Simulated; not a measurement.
# Atoms in ZrBi₂

ZrBi₂ (space group Pnnm, No. 58), a = 10.234 Å, b = 15.454 Å and c = 3.993 Å. This is the relaxed structure, by PBEsol.

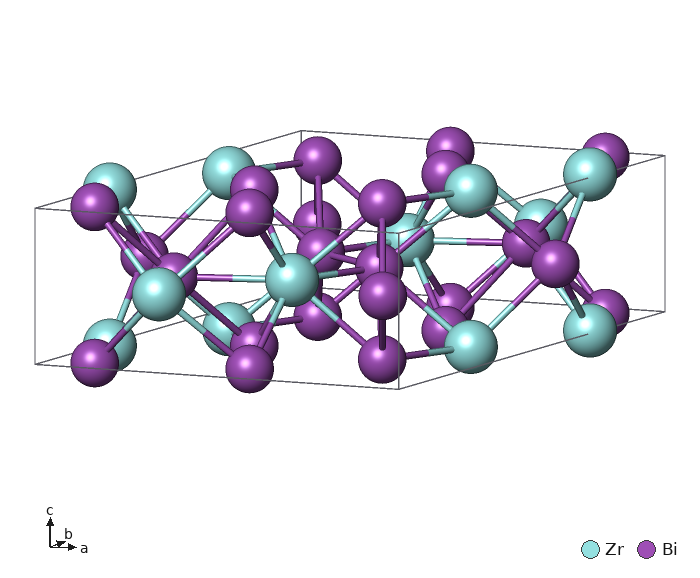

Thin lines mark the conventional cell.

Of the 8 Zr atoms in the cell, 4 have eight Bi and one Zr neighbours, eight at 3.05–3.18 Å and one at 3.35 Å. The other 4 have eight Bi neighbours, 3.00–3.14 Å away.

The conventional cell holds 8 formula units in 631.4 Å³, which makes a density of 10.71 g/cm³. The run says nothing on whether this crystal structure is the stable one.

Measured cost: 5.4 min on 4 threads of Intel Xeon Platinum 8488C (Sapphire Rapids), shared host (cell relaxation, PBEsol, ZrBi2, 24 atoms, k-mesh 4×3×10, cutoff 420 eV).
